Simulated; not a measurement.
# Single-point calculation of Zr2O

System: Zr2O (6 atoms in the cell).
Method: DFT r2SCAN, scalar-relativistic, plane waves, PAW, no spin polarisation.

The structure derives from a Materials Project entry. Figures and captions count atoms from 1; the log counts them from 0 in places.

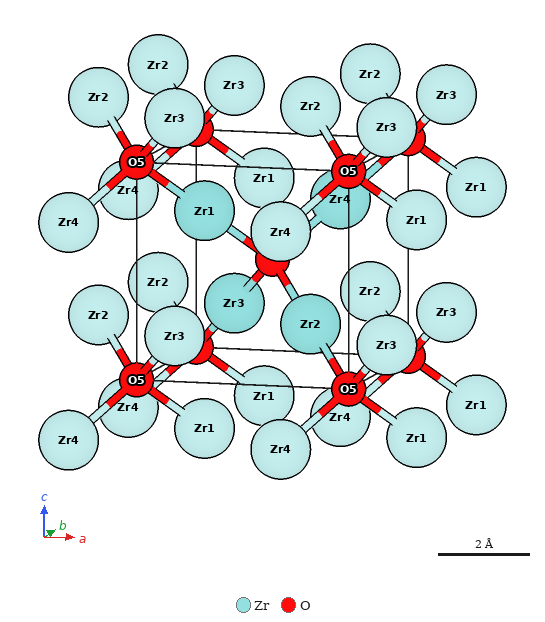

Figure 1. The structure as given in the input (ball-and-stick view of the cell of the calculation, seen slightly off an axis; neighbours outside the cell are drawn fainter; atoms are numbered from 1 in the order of the input). An atom can appear more than once, as a periodic image. Near neighbours in the periodic cell (some may lie outside the picture): Zr has 2 O at 2.11 Å; O has 4 Zr at 2.11 Å.

Input
```yaml
crystal:
  lattice:
    - [4.876349, 0.0, 0.0]
    - [0.0, 4.876349, 0.0]
    - [0.0, 0.0, 4.876349]
  atoms:
    - { symbol: Zr, position: [0.25, 0.25, 0.75] }
    - { symbol: Zr, position: [0.75, 0.25, 0.25] }
    - { symbol: Zr, position: [0.25, 0.75, 0.25] }
    - { symbol: Zr, position: [0.75, 0.75, 0.75] }
    - { symbol: O, position: [0.0, 0.0, 0.0] }
    - { symbol: O, position: [0.5, 0.5, 0.5] }
basis:
  ecutwfc: 500
kpoints:
  mp_grid: { grid: [4, 4, 4] }
hamiltonian:
  xc: r2scan
scf:
  occupations: { method: gaussian, width: 0.1 }
output:
  forces: true
  stress: true
  eigenvalues: true
```

Launched with:
```bash
dft run input.yaml --threads 2 --pin off --max-ram 5120MiB --backend cpu --events-out ev --progress --plain --runs-dir out
```

What the program printed
```
Engine: dft, aarch64-unknown-linux-gnu
Pseudopotentials: kind: paw
Pseudopotential: Zr, paw, valence charge 12, recommended cutoff 500 eV (meta_gga), Zr.paw
Pseudopotential: O, paw, valence charge 6, recommended cutoff 500 eV (meta_gga), O.paw
Functional definition: r2SCAN
  parameter k0 = 0.174
  parameter k1 = 0.065
  parameter a1 = 4.9479
  exchange = r2scan_x(k0 = k0, k1 = k1, a1 = a1)
  correlation = r2scan_c
Crystal: 6 atoms, lattice volume = 115.954 Å³
Basis set: ecut = 500 eV, 2945 PW (Γ), exchange–correlation on 144×144×144 points (64 copies of the dense FFT grid, shifted against one another)
Bands: 36, of which v1, the nominal top of the filled ones, is band 30 counted from 1 (29 counted from 0)
Symmetry: 48 space group operations
Space group: Pn-3m (ITA 224), of the structure as read, at distance tolerance 4.9e-5 Å
k-points: 10 of 64
Non-local potential: Zr, projectors of the file, l = 0: 3, l = 1: 2, l = 2: 2, l = 3: 2
Non-local potential: O, projectors of the file, l = 0: 2, l = 1: 2, l = 2: 1
PAW form: soft (Blöchl's): semilocal exchange-correlation on the pseudo side does not see the compensation charge
PAW frozen core: Zr, regenerated for the run's functional (the file was generated under x = pbe(κ = 0.804, μ = 0.2195149727645171), c = pbe(β = 0.06672455060314922))
PAW frozen core: O, regenerated for the run's functional (the file was generated under x = pbe(κ = 0.804, μ = 0.2195149727645171), c = pbe(β = 0.06672455060314922))
PAW one-centre angular grid: Zr, 590 points (default); XC on 160 Gauss nodes
PAW one-centre angular grid: O, 302 points (default); XC on 160 Gauss nodes
Initial density: superposition of atomic densities (neutral atoms: chi_scale 0, normalization atom), corrected by the library's trained network
Initial wavefunctions: pseudopotential atomic-orbital guess
Functional: x = r2scan, c = r2scan; τ floored in thin density (d = 2e-4 eV/Å³)
SCF iter   1: F=—  HF=-17922.416826 eV  |F-HF|=—  |Δ(HF+E_count)|=         —  Δρ=1.39e-2  dr2=2.46e-1  dr2_τ=2.52e-1  ethr=1.77e-3  ⟨swp⟩=4.4  Hψ=1338  notcnv=0
preconditioner: auto → Kerker (q_TF=auto, 2.445 Å⁻¹)  [metal: Δε(μ)=0.021 eV  Ē_g=5.405 eV  σ=0.100 eV  W_gap=0.12  n_scr=26 (ndim 8)  ℏωp=16.9 eV  f_vac=0.000  D(μ)=9.79/eV (n_scr^D=122)]
SCF iter   2: F=—  HF=-17922.516263 eV  |F-HF|=—  |Δ(HF+E_count)|=   9.94e-2  Δρ=5.85e-3  dr2=3.22e-2  dr2_τ=4.93e-3  ethr=4.09e-4  ⟨swp⟩=2.0  Hψ=634  notcnv=0  defer=6
SCF iter   3: F=—  HF=-17922.514436 eV  |F-HF|=—  |Δ(HF+E_count)|=   1.83e-3  Δρ=2.57e-3  dr2=3.96e-3  dr2_τ=4.45e-4  ethr=5.37e-5  ⟨swp⟩=2.0  Hψ=580  notcnv=0  defer=6
SCF iter   4: F=—  HF=-17922.515630 eV  |F-HF|=—  |Δ(HF+E_count)|=   1.19e-3  Δρ=5.34e-4  dr2=3.84e-4  dr2_τ=1.71e-5  ethr=6.60e-6  ⟨swp⟩=2.0  Hψ=505  notcnv=0  defer=6
SCF iter   5: F=—  HF=-17922.515830 eV  |F-HF|=—  |Δ(HF+E_count)|=   2.00e-4  Δρ=3.30e-4  dr2=1.50e-4  dr2_τ=6.74e-6  ethr=6.41e-7  ⟨swp⟩=2.0  Hψ=506  notcnv=0  defer=6
SCF iter   6: F=—  HF=-17922.515820 eV  |F-HF|=—  |Δ(HF+E_count)|=   1.04e-5  Δρ=6.81e-5  dr2=7.95e-6  dr2_τ=4.82e-7  ethr=2.51e-7  ⟨swp⟩=2.0  Hψ=486  notcnv=0  defer=6
SCF iter   7: F=—  HF=-17922.515821 eV  |F-HF|=—  |Δ(HF+E_count)|=   1.17e-6  Δρ=1.95e-5  dr2=5.68e-7  dr2_τ=1.38e-8  ethr=1.32e-8  ⟨swp⟩=2.1  Hψ=578  notcnv=0  defer=6
SCF iter   8: F=-17922.515821 eV  HF=-17922.515821 eV  |F-HF|=3.47e-8  |Δ(HF+E_count)|=   4.36e-7  Δρ=8.30e-6  dr2=7.40e-8  dr2_τ=4.33e-9  ethr=1.67e-10  ⟨swp⟩=6.6  Hψ=1521  notcnv=0
SCF 1 converged in 8 iterations: F = -17922.515821 eV  dr2 = 7.40e-8
  greatest PAW one-centre occupation: 0.991 electrons in one spin orbital (limit 2), on the Zr atom at site 3 (counted from 0), in its partial waves of l = 1
SCF converged after 8 iterations
Free energy (F): -17922.515821 eV
Harris-Foulkes:  -17922.515821 eV  (|F-HF|=3.47e-8)
Internal energy: -17922.464384 eV  (E = F + TS)
E sigma→0 (E₀):  -17922.490103 eV
Entropy (-TS):   -0.051437 eV (-8.573 meV/atom)
Fermi energy:    12.401310 eV
--- Per-component energies (eV) ---
  E_band       = -524.601351
  E_kinetic    = 1679.536335
  E_local      = -3599.070908  (includes V_loc(G=0)·N_el)
  E_nonlocal   = 410.022116
  E_hartree    = 1185.037894
  E_xc         = -767.209278
  E_vxc        = -1051.939852  (∫ρ·V_xc dr)
  E_paw        = -12202.979638  (= ΣΔE_a)
  E_vpaw       = -396.225270  (= ΣTr[D̂ρ^β])
  E_aug_tail   = 0.002066  (compensation charges beyond the density's cutoff)
  E_vtau       = 63.003673  (kinetic-family band-sum trace: ∫τ·v_τ [+ j·A + Jᵃ·Aᵃ] dr)
  E_ewald      = -4627.080123
  E_core_change = -0.722848  (= ΣΔE_core)
  E_smearing   = -0.051437  (= −TS)
  E_closure    = 0.000000  (closes the sum)
  Σ components = -17922.515821   (vs F -17922.515821, Δ=0.00e0)
--- Forces (eV/Å), atoms counted from 1 ---
  atom   1  Zr     0.00000000    -0.00000000    -0.00000000
  atom   2  Zr     0.00000000    -0.00000000     0.00000000
  atom   3  Zr     0.00000000    -0.00000000    -0.00000000
  atom   4  Zr     0.00000000    -0.00000000    -0.00000000
  atom   5  O     -0.00000000     0.00000000     0.00000000
  atom   6  O     -0.00000000    -0.00000000    -0.00000000
  max |Σ_I F_I| component: 1.16e-18 eV/Å
--- Stress (GPa, compression-positive) ---
       -2.804439       0.000000       0.000000
        0.000000      -2.804439       0.000000
        0.000000       0.000000      -2.804439
  P = ⅓ Tr σ = -2.8044 GPa (-28.044 kbar)
--- Band table (eV; the first three rows and the last of 10) ---
  k-point 0: bands = ["-38.6280", "-38.5337", "-38.5337", "-38.5337", "-17.1525", "-16.0724", "-16.0724", "-16.0708", "-16.0708", "-16.0708", "-15.7811", "-15.7811", "-15.7811", "-15.6333", "-15.6333", "-15.6333", "-9.5984", "-7.4913", "4.6361", "4.6361", "4.6361", "7.1461", "7.1461", "7.1461", "7.5660", "10.4632", "10.4632", "10.7661", "10.7661", "10.7661", "14.0682", "14.0682", "14.9706", "14.9706", "15.0591", "15.0591"]
  k-point 1: bands = ["-38.6142", "-38.5476", "-38.5337", "-38.5337", "-17.0160", "-16.2527", "-16.0632", "-16.0632", "-16.0307", "-16.0159", "-15.8247", "-15.7691", "-15.7691", "-15.7120", "-15.6572", "-15.6572", "-9.2704", "-7.7912", "4.8784", "4.8784", "4.9611", "6.6201", "6.7628", "6.7628", "8.2065", "10.6249", "10.7857", "10.9670", "11.3563", "11.3563", "13.0684", "13.1591", "14.2541", "14.5232", "15.1548", "15.1752"]
  k-point 2: bands = ["-38.5810", "-38.5810", "-38.5336", "-38.5336", "-16.6582", "-16.6582", "-16.0556", "-16.0556", "-15.9286", "-15.9286", "-15.8726", "-15.8726", "-15.7446", "-15.7446", "-15.6936", "-15.6936", "-8.5178", "-8.5178", "5.2452", "5.2452", "5.7517", "5.7517", "6.2819", "6.2819", "9.5293", "9.5293", "11.7096", "11.7096", "12.0873", "12.0873", "12.2529", "12.2529", "13.7739", "13.7739", "14.2477", "14.2477"]
  k-point 9: bands = ["-38.5669", "-38.5538", "-38.5538", "-38.5538", "-17.1826", "-16.2095", "-16.2095", "-16.2095", "-15.8871", "-15.8871", "-15.8871", "-15.6668", "-15.6668", "-15.6668", "-15.6648", "-15.6648", "-9.5763", "-7.4955", "4.8510", "4.8510", "4.8510", "6.8593", "6.8593", "6.8593", "9.8276", "9.8276", "9.8276", "12.8403", "12.8403", "13.0576", "13.0576", "13.0576", "13.6802", "13.6802", "13.6802", "15.2461"]
```

Summary

```json
{"quantity": "outcome", "value": "converged"}
{"quantity": "space group (tolerance 0.01 Å)", "value": "Pn-3m (224)"}
{"quantity": "electrons treated", "value": "60"}
{"quantity": "free energy", "value": "−17922.5158 eV"}
{"quantity": "Fermi energy", "value": "12.401 eV"}
{"quantity": "gap on the k-point mesh", "value": "none (metallic)"}
{"quantity": "pressure", "value": "−2.80 GPa"}
{"quantity": "largest force (length of the vector)", "value": "under 0.001 eV/Å"}
{"quantity": "hardware", "value": "2 threads of Arm Neoverse V2, 24 GiB of memory available, shared host"}
{"quantity": "wall time", "value": "3.3 s (CPU time 6.4 s)"}
{"quantity": "peak memory", "value": "0.58 GiB"}
```
